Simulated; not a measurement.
# Si3C: one candidate of a structure search, part 2 of 4

Aim: relax a trial structure of Si3C and see where it ends.

DFT PBE, scalar-relativistic, plane waves, PAW. Earlier steps stand in the parts before.

## 4. Coarse relaxation

input.yaml reads:

```yaml
crystal:
  lattice:
    - [3.93879329, 0.0, 0.0]
    - [-1.96939664, 3.41109505, 0.0]
    - [0.0, 0.0, 7.10811302]
  atoms:
    - { symbol: Si, position: [0.66666667, 0.33333333, 0.40731749] }
    - { symbol: Si, position: [0.33333333, 0.66666667, 0.59268251] }
    - { symbol: Si, position: [0.66666667, 0.33333333, 0.09268251] }
    - { symbol: Si, position: [0.33333333, 0.66666667, 0.90731749] }
    - { symbol: Si, position: [0.0, 0.0, 0.75] }
    - { symbol: Si, position: [0.0, 0.0, 0.25] }
    - { symbol: C, position: [0.66666667, 0.33333333, 0.75] }
    - { symbol: C, position: [0.33333333, 0.66666667, 0.25] }
basis:
  ecutwfc: 420
kpoints:
  mp_grid: { grid: [6, 6, 4] }
hamiltonian:
  xc: pbe
scf:
  occupations: { method: gaussian, width: 0.1 }
  lower_state_search: "off"
output:
  forces: true
  stress: true
  eigenvalues: true
relax:
  adjacent_minimum: "off"
  f_tol: 0.04
  max_steps: 70
  cell: { stress_tol: 0.4 }
```

Command:

```bash
> dft run input.yaml --threads 1 --pin off --max-ram 2560MiB --backend cpu --events-out ev --progress --plain --runs-dir out
```

Log:

```text
Warning: RAYON_NUM_THREADS=1 ignored (pool sized by the plan → 1); use --threads N
Engine: dft, aarch64-unknown-linux-gnu
Pseudopotentials: kind: paw
Pseudopotential: Si, paw, valence charge 4, recommended cutoff 420 eV (normal), Si.paw
Pseudopotential: C, paw, valence charge 4, recommended cutoff 420 eV (normal), C.paw
Functional definition: PBE
  parameter kappa = 0.804
  parameter beta = 0.06672455060314922
  exchange = pbe_x(kappa = kappa, mu = beta*pi^2/3)
  correlation = pbe_c(beta = beta)
Crystal: 8 atoms, lattice volume = 95.502 Å³
Basis set: ecut = 420 eV, 1907 PW (Γ), exchange–correlation on 54×54×96 points (8 copies of the dense FFT grid, shifted against one another)
Bands: 24, of which v1, the nominal top of the filled ones, is band 16 counted from 1 (15 counted from 0)
Symmetry: 24 space group operations
Space group: P63/mmc (ITA 194), of the structure as read, at distance tolerance 4.6e-5 Å
k-points: 21 of 144
Non-local potential: Si, projectors of the file, l = 0: 2, l = 1: 2, l = 2: 2
Non-local potential: C, projectors of the file, l = 0: 2, l = 1: 2, l = 2: 1
PAW form: soft (Blöchl's): semilocal exchange-correlation on the pseudo side does not see the compensation charge
PAW one-centre angular grid: Si, 110 points (default); XC on 64 Gauss nodes
PAW one-centre angular grid: C, 110 points (default); XC on 64 Gauss nodes
Initial density: superposition of atomic densities (neutral atoms: chi_scale 0, normalization atom), corrected by the library's trained network
Initial wavefunctions: pseudopotential atomic-orbital guess
Functional: x = pbe(κ = 0.804, μ = 0.2195149727645171), c = pbe(β = 0.06672455060314922)
SCF iter   1: F=—  HF=-4304.781072 eV  |F-HF|=—  |Δ(HF+E_count)|=         —  Δρ=6.52e-3  dr2=5.81e-2  ethr=1.77e-3  ⟨swp⟩=6.5  Hψ=2710  notcnv=0
preconditioner: auto → Kerker (q_TF=auto, 2.274 Å⁻¹)  [metal: Δε(μ)=0.032 eV  Ē_g=8.491 eV  σ=0.100 eV  W_gap=0.18  n_scr=22 (ndim 8)  ℏωp=21.5 eV  f_vac=0.000  D(μ)=3.24/eV (n_scr^D=22)]
SCF iter   2: F=—  HF=-4304.770182 eV  |F-HF|=—  |Δ(HF+E_count)|=   1.09e-2  Δρ=3.56e-3  dr2=1.69e-2  ethr=1.82e-4  ⟨swp⟩=1.0  Hψ=672  notcnv=0
SCF iter   3: F=—  HF=-4304.765903 eV  |F-HF|=—  |Δ(HF+E_count)|=   4.28e-3  Δρ=3.49e-4  dr2=9.73e-5  ethr=5.28e-5  ⟨swp⟩=2.6  Hψ=779  notcnv=0
SCF iter   4: F=—  HF=-4304.765786 eV  |F-HF|=—  |Δ(HF+E_count)|=   1.16e-4  Δρ=8.53e-5  dr2=7.65e-6  ethr=3.04e-7  ⟨swp⟩=2.3  Hψ=805  notcnv=0
SCF iter   5: F=—  HF=-4304.765785 eV  |F-HF|=—  |Δ(HF+E_count)|=   1.17e-6  Δρ=1.48e-5  dr2=2.12e-7  ethr=2.39e-8  ⟨swp⟩=2.5  Hψ=784  notcnv=0
SCF iter   6: F=-4304.765785 eV  HF=-4304.765785 eV  |F-HF|=5.12e-10  |Δ(HF+E_count)|=   1.51e-8  Δρ=2.95e-6  dr2=7.33e-9  ethr=3.13e-10  ⟨swp⟩=8.0  Hψ=2342  notcnv=0
SCF 1 converged in 6 iterations: F = -4304.765785 eV  dr2 = 7.33e-9
relax step   1: F+E_penalty+E_count = -4304.76578527 eV  Δ(F+E_penalty+E_count) = +0.000e0 eV  max|allowed force component| = 3.167e0 eV/Å  Δτ_max = 0.0000 Å  P = +10.228 GPa  Ω = 95.502 Å³  (6 SCF iters, dr2 threshold 1.00e-7 eV, accepted)
Crystal: 8 atoms, lattice volume = 97.918 Å³
Basis set: ecut = 420 eV, 1921 PW (Γ), exchange–correlation on 54×54×96 points (8 copies of the dense FFT grid, shifted against one another)
Initial density: handed on by an earlier stage of this run
Initial wavefunctions: those handed on with the density
iter 1 solved again at ethr=2.29e-4 eV; its pass at ethr=3.10e-3 eV (dr2=7.34e-2 eV) is discarded
SCF iter   1: F=—  HF=-4305.490935 eV  |F-HF|=—  |Δ(HF+E_count)|=         —  Δρ=6.67e-3  dr2=6.92e-2  ethr=2.29e-4  ⟨swp⟩=1.0  Hψ=2988  notcnv=0
preconditioner: auto → Kerker (q_TF=auto, 2.264 Å⁻¹)  [metal: Δε(μ)=0.061 eV  Ē_g=8.352 eV  σ=0.100 eV  W_gap=0.33  n_scr=22 (ndim 8)  ℏωp=21.2 eV  f_vac=0.000  D(μ)=2.97/eV (n_scr^D=22)]
SCF iter   2: F=—  HF=-4305.473399 eV  |F-HF|=—  |Δ(HF+E_count)|=   1.75e-2  Δρ=3.79e-3  dr2=2.22e-2  ethr=2.16e-4  ⟨swp⟩=1.0  Hψ=504  notcnv=0
SCF iter   3: F=—  HF=-4305.465594 eV  |F-HF|=—  |Δ(HF+E_count)|=   7.80e-3  Δρ=3.14e-4  dr2=6.18e-5  ethr=6.93e-5  ⟨swp⟩=2.4  Hψ=789  notcnv=0
SCF iter   4: F=—  HF=-4305.465640 eV  |F-HF|=—  |Δ(HF+E_count)|=   4.55e-5  Δρ=4.43e-5  dr2=1.83e-6  ethr=1.93e-7  ⟨swp⟩=2.3  Hψ=847  notcnv=0
iter 5 did not close the SCF: its close was put off for the readings that it lacked (scf_convergence_deferred on its scf_iter line)
SCF iter   5: F=-4305.465640 eV  HF=-4305.465640 eV  |F-HF|=8.96e-10  |Δ(HF+E_count)|=   3.71e-7  Δρ=5.25e-6  dr2=2.24e-8  ethr=5.71e-9  ⟨swp⟩=2.6  Hψ=813  notcnv=0
SCF iter   6: F=-4305.465640 eV  HF=-4305.465640 eV  |F-HF|=3.20e-10  |Δ(HF+E_count)|=   1.44e-9  Δρ=1.06e-6  dr2=1.36e-9  ethr=6.99e-11  ⟨swp⟩=2.0  Hψ=1739  notcnv=0
SCF 2 converged in 6 iterations: F = -4305.465640 eV  dr2 = 1.36e-9
relax step   2: F+E_penalty+E_count = -4305.46563953 eV  Δ(F+E_penalty+E_count) = -6.999e-1 eV  max|allowed force component| = 1.732e0 eV/Å  Δτ_max = 0.0551 Å  P = +4.540 GPa  Ω = 97.918 Å³  energy of the carried Pulay correction = -1.751e-3 eV  (6 SCF iters, dr2 threshold 8.00e-7 eV, accepted)
Crystal: 8 atoms, lattice volume = 99.268 Å³
Basis set: ecut = 420 eV, 1933 PW (Γ), exchange–correlation on 54×54×96 points (8 copies of the dense FFT grid, shifted against one another)
iter 1 solved again at ethr=3.19e-4 eV; its pass at ethr=3.10e-3 eV (dr2=1.02e-1 eV) is discarded
SCF iter   1: F=—  HF=-4305.935963 eV  |F-HF|=—  |Δ(HF+E_count)|=         —  Δρ=7.48e-3  dr2=9.74e-2  ethr=3.19e-4  ⟨swp⟩=1.0  Hψ=3025  notcnv=0
preconditioner: auto → Kerker (q_TF=auto, 2.259 Å⁻¹)  [metal: Δε(μ)=0.059 eV  Ē_g=8.272 eV  σ=0.100 eV  W_gap=0.32  n_scr=22 (ndim 8)  ℏωp=21.1 eV  f_vac=0.000  D(μ)=4.51/eV (n_scr^D=36)]
SCF iter   2: F=—  HF=-4305.914015 eV  |F-HF|=—  |Δ(HF+E_count)|=   2.19e-2  Δρ=4.21e-3  dr2=3.09e-2  ethr=3.04e-4  ⟨swp⟩=1.0  Hψ=504  notcnv=0
SCF iter   3: F=—  HF=-4305.904033 eV  |F-HF|=—  |Δ(HF+E_count)|=   9.98e-3  Δρ=4.27e-4  dr2=1.16e-4  ethr=9.65e-5  ⟨swp⟩=2.7  Hψ=819  notcnv=0
SCF iter   4: F=—  HF=-4305.903968 eV  |F-HF|=—  |Δ(HF+E_count)|=   6.53e-5  Δρ=4.84e-5  dr2=1.66e-6  ethr=3.63e-7  ⟨swp⟩=2.4  Hψ=840  notcnv=0
iter 5 did not close the SCF: its close was put off for the readings that it lacked (scf_convergence_deferred on its scf_iter line)
SCF iter   5: F=-4305.903968 eV  HF=-4305.903968 eV  |F-HF|=5.85e-9  |Δ(HF+E_count)|=   2.23e-7  Δρ=6.35e-6  dr2=3.56e-8  ethr=5.19e-9  ⟨swp⟩=1.8  Hψ=684  notcnv=0
SCF iter   6: F=-4305.903968 eV  HF=-4305.903968 eV  |F-HF|=4.77e-10  |Δ(HF+E_count)|=  7.99e-10  Δρ=1.25e-6  dr2=1.96e-9  ethr=1.11e-10  ⟨swp⟩=2.4  Hψ=1751  notcnv=0
SCF 3 converged in 6 iterations: F = -4305.903968 eV  dr2 = 1.96e-9
relax step   3: F+E_penalty+E_count = -4305.90396771 eV  Δ(F+E_penalty+E_count) = -4.383e-1 eV  max|allowed force component| = 9.127e-1 eV/Å  Δτ_max = 0.0741 Å  P = +1.665 GPa  Ω = 99.268 Å³  energy of the carried Pulay correction = -2.710e-3 eV  (6 SCF iters, dr2 threshold 8.00e-7 eV, accepted)
[... from here on, the SCF cycles and remarks between the steps are left out ...]
relax step   4: F+E_penalty+E_count = -4306.22613985 eV  Δ(F+E_penalty+E_count) = -3.222e-1 eV  max|allowed force component| = 4.017e-1 eV/Å  Δτ_max = 0.0799 Å  P = -0.030 GPa  Ω = 100.846 Å³  energy of the carried Pulay correction = -3.815e-3 eV  (6 SCF iters, dr2 threshold 8.00e-7 eV, accepted)
relax step   5: F+E_penalty+E_count = -4306.41199529 eV  Δ(F+E_penalty+E_count) = -1.859e-1 eV  max|allowed force component| = 3.070e-1 eV/Å  Δτ_max = 0.0873 Å  P = +2.219 GPa  Ω = 101.683 Å³  energy of the carried Pulay correction = -4.394e-3 eV  (6 SCF iters, dr2 threshold 8.00e-7 eV, accepted)
relax step   6: F+E_penalty+E_count = -4306.76157785 eV  Δ(F+E_penalty+E_count) = -3.496e-1 eV  max|allowed force component| = 7.421e-1 eV/Å  Δτ_max = 0.1360 Å  P = +2.587 GPa  Ω = 105.328 Å³  energy of the carried Pulay correction = -6.858e-3 eV  (6 SCF iters, dr2 threshold 8.00e-7 eV, accepted)
relax step   7: F+E_penalty+E_count = -4307.76350035 eV  Δ(F+E_penalty+E_count) = -1.002e0 eV  max|allowed force component| = 1.810e0 eV/Å  Δτ_max = 0.1892 Å  P = +2.766 GPa  Ω = 109.606 Å³  energy of the carried Pulay correction = -9.640e-3 eV  (7 SCF iters, dr2 threshold 8.00e-7 eV, accepted)
relax step   8: F+E_penalty+E_count = -4309.93519751 eV  Δ(F+E_penalty+E_count) = -2.172e0 eV  max|allowed force component| = 1.877e0 eV/Å  Δτ_max = 0.1983 Å  P = +1.744 GPa  Ω = 111.967 Å³  energy of the carried Pulay correction = -1.113e-2 eV  (7 SCF iters, dr2 threshold 8.00e-7 eV, accepted)
relax step   9: F+E_penalty+E_count = -4310.43614890 eV  Δ(F+E_penalty+E_count) = -5.010e-1 eV  max|allowed force component| = 1.105e0 eV/Å  Δτ_max = 0.0871 Å  P = -0.440 GPa  Ω = 114.930 Å³  energy of the carried Pulay correction = -1.295e-2 eV  (6 SCF iters, dr2 threshold 8.00e-7 eV, accepted)
relax step  10: F+E_penalty+E_count = -4309.88074835 eV  Δ(F+E_penalty+E_count) = +5.554e-1 eV  max|allowed force component| = 2.984e0 eV/Å  Δτ_max = 0.1011 Å  P = +9.972 GPa  Ω = 111.947 Å³  energy of the carried Pulay correction = -1.111e-2 eV  (7 SCF iters, dr2 threshold 8.00e-7 eV, rejected (line search))
relax step  11: F+E_penalty+E_count = -4310.57409394 eV  Δ(F+E_penalty+E_count) = -1.379e-1 eV  max|allowed force component| = 2.102e-1 eV/Å  Δτ_max = 0.0512 Å  P = +0.589 GPa  Ω = 115.499 Å³  energy of the carried Pulay correction = -1.329e-2 eV  (8 SCF iters, accepted)
relax step  12: F+E_penalty+E_count = -4310.57842012 eV  Δ(F+E_penalty+E_count) = -4.326e-3 eV  max|allowed force component| = 6.555e-4 eV/Å  Δτ_max = 0.0083 Å  P = +0.055 GPa  Ω = 115.790 Å³  energy of the carried Pulay correction = -1.346e-2 eV  (5 SCF iters, dr2 threshold 8.00e-7 eV, accepted)
relax step  13: F+E_penalty+E_count = -4310.67476517 eV  Δ(F+E_penalty+E_count) = -9.635e-2 eV  max|allowed force component| = 6.030e-3 eV/Å  Δτ_max = 0.0000 Å  P = +0.756 GPa  Ω = 115.790 Å³  stress off target by 1.58e0 GPa  SCF on the basis re-selected at this cell (its energy is not comparable with the rows above)  (6 SCF iters)
relax step  14: F+E_penalty+E_count = -4310.67863765 eV  Δ(F+E_penalty+E_count) = -3.872e-3 eV  max|allowed force component| = 7.164e-3 eV/Å  Δτ_max = 0.0056 Å  P = +0.009 GPa  Ω = 116.542 Å³  energy of the carried Pulay correction = -5.334e-4 eV  (5 SCF iters, dr2 threshold 8.00e-7 eV, accepted)
iter 1 solved again at ethr=1.40e-7 eV; its pass at ethr=3.10e-3 eV (dr2=4.49e-5 eV) is discarded
SCF iter   1: F=—  HF=-4310.679527 eV  |F-HF|=—  |Δ(HF+E_count)|=         —  Δρ=2.32e-5  dr2=1.91e-7  ethr=1.40e-7  ⟨swp⟩=3.0  Hψ=4076  notcnv=0
preconditioner: auto → Kerker (q_TF=auto, 2.200 Å⁻¹)  [metal: Δε(μ)=0.064 eV  Ē_g=8.779 eV  σ=0.100 eV  W_gap=0.35  n_scr=24 (ndim 8)  ℏωp=19.5 eV  f_vac=0.000  D(μ)=4.49/eV (n_scr^D=36)]
SCF iter   2: F=—  HF=-4310.679173 eV  |F-HF|=—  |Δ(HF+E_count)|=   3.54e-4  Δρ=1.18e-5  dr2=7.03e-8  ethr=5.96e-10  ⟨swp⟩=2.0  Hψ=850  notcnv=0
SCF iter   3: F=—  HF=-4310.679173 eV  |F-HF|=—  |Δ(HF+E_count)|=   8.33e-8  Δρ=4.45e-6  dr2=2.30e-8  ethr=2.20e-10  ⟨swp⟩=2.2  Hψ=816  notcnv=0
SCF iter   4: F=-4310.679173 eV  HF=-4310.679173 eV  |F-HF|=1.62e-10  |Δ(HF+E_count)|=   1.56e-8  Δρ=1.59e-6  dr2=2.96e-9  ethr=1.60e-11  ⟨swp⟩=3.2  Hψ=2098  notcnv=0
SCF 15 converged in 4 iterations: F = -4310.679173 eV  dr2 = 2.96e-9
relax step  15: F+E_penalty+E_count = -4310.67917303 eV  Δ(F+E_penalty+E_count) = -5.354e-4 eV  max|allowed force component| = 7.223e-3 eV/Å  Δτ_max = 0.0000 Å  P = +0.010 GPa  Ω = 116.542 Å³  stress off target by 2.95e-1 GPa  SCF on the basis re-selected at this cell (its energy is not comparable with the rows above)  (4 SCF iters)
basis re-selected at this cell: Δ(F+E_penalty+E_count) = -5.354e-4 eV, ΔP = +0.001 GPa vs the last step (what re-selecting the basis moved, of the pressure what is left beyond the Pulay correction that the steps carried, after the strain that the cell walked since its last selection, with what the two solves' SCF thresholds leave and, on support functions, any second-order correction that the steps lacked; it is no measure of the basis error at this ecutwfc). This SCF's stress stands 2.95e-1 GPa from its target on what of the cell is left free (relax.cell.stress_tol is 4.00e-1 GPa) and its largest allowed force component is 7.22e-3 eV/Å (relax.f_tol is 4.00e-2 eV/Å): within both
SCF converged after 4 iterations
Free energy (F): -4310.679173 eV
Harris-Foulkes:  -4310.679173 eV  (|F-HF|=1.62e-10)
Internal energy: -4310.656701 eV  (E = F + TS)
E sigma→0 (E₀):  -4310.667937 eV
Entropy (-TS):   -0.022472 eV (-2.809 meV/atom)
Fermi energy:    8.530182 eV
--- Per-component energies (eV) ---
  E_band       = 79.691684
  E_kinetic    = 418.442577
  E_local      = -327.062751  (includes V_loc(G=0)·N_el)
  E_nonlocal   = 207.868447
  E_hartree    = 103.068780
  E_xc         = -428.518504
  E_vxc        = -401.247727  (∫ρ·V_xc dr)
  E_paw        = -3271.585545  (= ΣΔE_a)
  E_vpaw       = -24.446359  (= ΣTr[D̂ρ^β])
  E_aug_tail   = 0.000052  (compensation charges beyond the density's cutoff)
  E_ewald      = -1012.869757
  E_smearing   = -0.022472  (= −TS)
  E_closure    = -0.000000  (closes the sum)
  Σ components = -4310.679173   (vs F -4310.679173, Δ=0.00e0)
--- Forces (eV/Å), atoms counted from 1 ---
  atom   1  Si     0.00000000     0.00000000    -0.00722348
  atom   2  Si    -0.00000000    -0.00000000     0.00722348
  atom   3  Si     0.00000000     0.00000000     0.00722348
  atom   4  Si    -0.00000000    -0.00000000    -0.00722348
  atom   5  Si     0.00000000    -0.00000000     0.00000000
  atom   6  Si    -0.00000000     0.00000000     0.00000000
  atom   7  C     -0.00000000     0.00000000     0.00000000
  atom   8  C      0.00000000    -0.00000000     0.00000000
  max |Σ_I F_I| component: 1.71e-16 eV/Å
--- Stress (GPa, compression-positive) ---
       -0.131813       0.000000       0.000000
       -0.000000      -0.131813       0.000000
        0.000000       0.000000       0.295007
  P = ⅓ Tr σ = 0.0105 GPa (0.105 kbar)
--- Band table (eV; the first three rows and the last of 21) ---
  k-point 0: bands = ["-6.2365", "-5.3543", "-3.4912", "0.0138", "0.6123", "4.5397", "4.5397", "4.8422", "4.8422", "5.0345", "5.0731", "5.3026", "7.3596", "7.3596", "8.2662", "8.2662", "8.7347", "10.0494", "10.0494", "10.4032", "10.4253", "10.4253", "10.5438", "11.1075"]
  k-point 1: bands = ["-6.1500", "-5.5603", "-3.0987", "-1.0532", "1.7841", "4.4261", "4.5790", "4.5790", "4.7919", "4.7919", "5.1827", "5.2840", "7.4583", "7.4583", "8.0732", "8.0732", "8.8271", "9.6288", "10.2244", "10.2244", "10.6932", "10.6932", "11.2580", "11.7233"]
  k-point 2: bands = ["-5.9035", "-5.9035", "-2.2013", "-2.2013", "3.2094", "3.2094", "4.6801", "4.6801", "4.6801", "4.6801", "5.2382", "5.2382", "7.7262", "7.7262", "7.7262", "7.7262", "9.1127", "9.1127", "10.6478", "10.6478", "10.6478", "10.6478", "11.8088", "11.8088"]
  k-point 20: bands = ["-4.3448", "-4.3448", "-0.6727", "-0.6727", "-0.3166", "-0.3166", "1.8882", "1.8882", "2.2979", "2.2979", "4.0536", "4.0536", "5.8221", "5.8221", "9.8688", "9.8688", "10.2892", "10.2892", "10.9071", "10.9071", "12.0450", "12.0450", "12.4745", "12.4745"]
--- Relaxed structure (13 steps of the walk, 12 accepted, 2 SCFs on fresh bases) ---
  F+E_penalty+E_count = -4310.67917303 eV   max|allowed force component| = 7.223e-3 eV/Å   (the final SCF, on the basis selected at the relaxed cell)
  cell:  # Å, volume = 116.5419 Å³
    - [3.8788239758609975, -2.842799691999027e-9, 0.0]
    - [-1.939411985468562, 3.3591601013251817, 0.0]
    - [0.0, 0.0, 8.944402303040853]
  atoms:
    - { symbol: Si, position: [0.6666666666666667, 0.3333333333333333, 0.5417274164716713] }
    - { symbol: Si, position: [0.3333333333333333, 0.6666666666666667, 0.4582725835283287] }
    - { symbol: Si, position: [0.6666666666666667, 0.3333333333333333, -0.041727416471671226] }
    - { symbol: Si, position: [0.3333333333333333, 0.6666666666666667, 1.041727416471671] }
    - { symbol: Si, position: [-4.6541377291434585e-33, 7.328135166978008e-34, 0.75] }
    - { symbol: Si, position: [2.9403861372688402e-33, -1.2244925737276773e-33, 0.24999999999999997] }
    - { symbol: C, position: [0.6666666666666667, 0.3333333333333333, 0.75] }
    - { symbol: C, position: [0.3333333333333333, 0.6666666666666667, 0.24999999999999997] }
```

It took 42 s on 1 thread of Arm Neoverse V2, shared host; peak memory 0.36 GiB.

Step by step:

```
step  energy from step 1 (eV/cell)  largest force component (eV/Å)  pressure (GPa)  volume (Å³)
   1                        0.0000                          3.1667           10.23        95.50
   2                       -0.6999                          1.7322            4.54        97.92
   3                       -1.1382                          0.9127            1.67        99.27
   4                       -1.4604                          0.4017           -0.03       100.85
   5                       -1.6462                          0.3070            2.22       101.68
   6                       -1.9958                          0.7421            2.59       105.33
   7                       -2.9977                          1.8095            2.77       109.61
   8                       -5.1694                          1.8767            1.74       111.97
   9                       -5.6704                          1.1047           -0.44       114.93
  10                       -5.1150                          2.9835            9.97       111.95
  11                       -5.8083                          0.2102            0.59       115.50
  12                       -5.8126                          0.0007            0.05       115.79
  13                       -5.9090                          0.0060            0.76       115.79
  14                       -5.9129                          0.0072            0.01       116.54
  15                       -5.9134                          0.0072            0.01       116.54
```

Step 1 is the start. Steps 13, 15 each repeat the geometry before them on a plane-wave basis chosen anew, so the energy can jump there without any move. Step 10 was tried and not accepted.

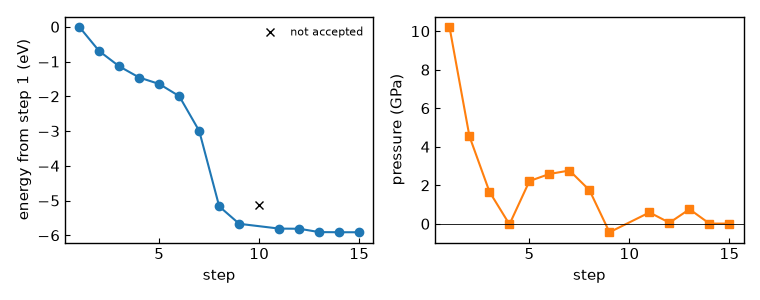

Energy and pressure along the relaxation.

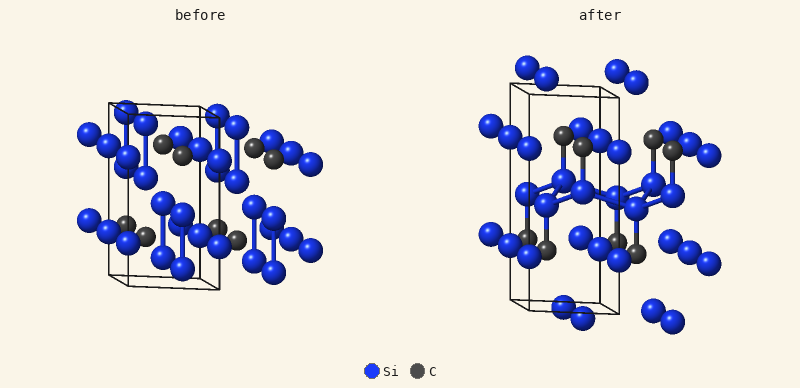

Before and after, at one scale.

|  | before | after | change |
| --- | --- | --- | --- |
| a (Å) | 3.939 | 3.879 | -1.5 % |
| b (Å) | 3.939 | 3.879 | -1.5 % |
| c (Å) | 7.108 | 8.944 | +25.8 % |
| volume (Å³/atom) | 11.94 | 14.57 | +22.0 % |
| shortest distance (Å) | 2.236 | 1.863 | -16.7 % |
| space group (0.01 Å) | P6_3/mmc | P6_3/mmc | same |

Forces and stress were held to the start's 24 operations: a distortion of lower symmetry was not tested.

## 5. Spin check on a coarse mesh

input.yaml reads:

```yaml
crystal:
  lattice:
    - [3.8788239759, 0.0, 0.0]
    - [-1.9394119879, 3.3591600999, 0.0]
    - [0.0, 0.0, 8.944402303]
  atoms:
    - { symbol: Si, position: [0.6666666667, 0.3333333333, 0.5417274165] }
    - { symbol: Si, position: [0.3333333333, 0.6666666667, 0.4582725835] }
    - { symbol: Si, position: [0.6666666667, 0.3333333333, 0.9582725835] }
    - { symbol: Si, position: [0.3333333333, 0.6666666667, 0.0417274165] }
    - { symbol: Si, position: [0.0, 0.0, 0.75] }
    - { symbol: Si, position: [0.0, 0.0, 0.25] }
    - { symbol: C, position: [0.6666666667, 0.3333333333, 0.75], spin: 1.0 }
    - { symbol: C, position: [0.3333333333, 0.6666666667, 0.25], spin: 1.0 }
basis:
  ecutwfc: 420
kpoints:
  mp_grid: { grid: [6, 6, 2] }
hamiltonian:
  xc: pbe
scf:
  occupations: { method: gaussian, width: 0.1 }
  lower_state_search: "off"
output:
  forces: true
  stress: true
  eigenvalues: true
  populations: true
magnetization:
  spin_polarized: true
```

Command:

```bash
> dft run input.yaml --threads 1 --pin off --max-ram 2560MiB --backend cpu --events-out ev --progress --plain --runs-dir out
```

Log, shortened:

```text
[...]
SCF converged after 16 iterations
Magnetization: 0.0000 μB (16.0000 up, 16.0000 down)
Absolute magnetization: 0.0000 μB (∫|ρ↑−ρ↓|, with the PAW one-centre terms)
Spin contamination: 0.0000 ħ² per cell (⟨S²⟩ above its minimum at these occupations)
[...]
Free energy (F): -4310.680906 eV
[...]
E sigma→0 (E₀):  -4310.665309 eV
Entropy (-TS):   -0.031193 eV (-3.899 meV/atom)
Fermi energy:    8.504427 eV
[...]
--- Band table (eV; the first three rows and the last of 28) ---
[... band rows left out ...]
[...]
--- Löwdin populations: 8 sites ---
  site symbol       q [e]    m [muB]
     0     Si      3.7181     0.0000
     1     Si      3.7181     0.0000
     2     Si      3.7181     0.0000
     3     Si      3.7181     0.0000
     4     Si      3.4843     0.0000
     5     Si      3.4843     0.0000
     6      C      4.8141     0.0000
     7      C      4.8141     0.0000
  spilling = 0.016584 (of n_electrons = 32.000000)
```

It took 8.7 s on 1 thread of Arm Neoverse V2, shared host; peak memory 0.38 GiB.

Site by site:

```csv
atom,Löwdin electrons
Si1,3.72
Si2,3.72
Si3,3.72
Si4,3.72
Si5,3.48
Si6,3.48
C7,4.81
C8,4.81
```

The Löwdin counts miss 0.53 of the 32 electrons, which the atomic orbitals do not span, so they are no charges.

The same cell is solved with trial moments on C. The largest site moment that stays is 0.00 μB and the cell's total 0.00 μB. The workflow keeps spin only above 0.25 μB on a site, so the next run goes without spin.

[end of part 2 of 4]
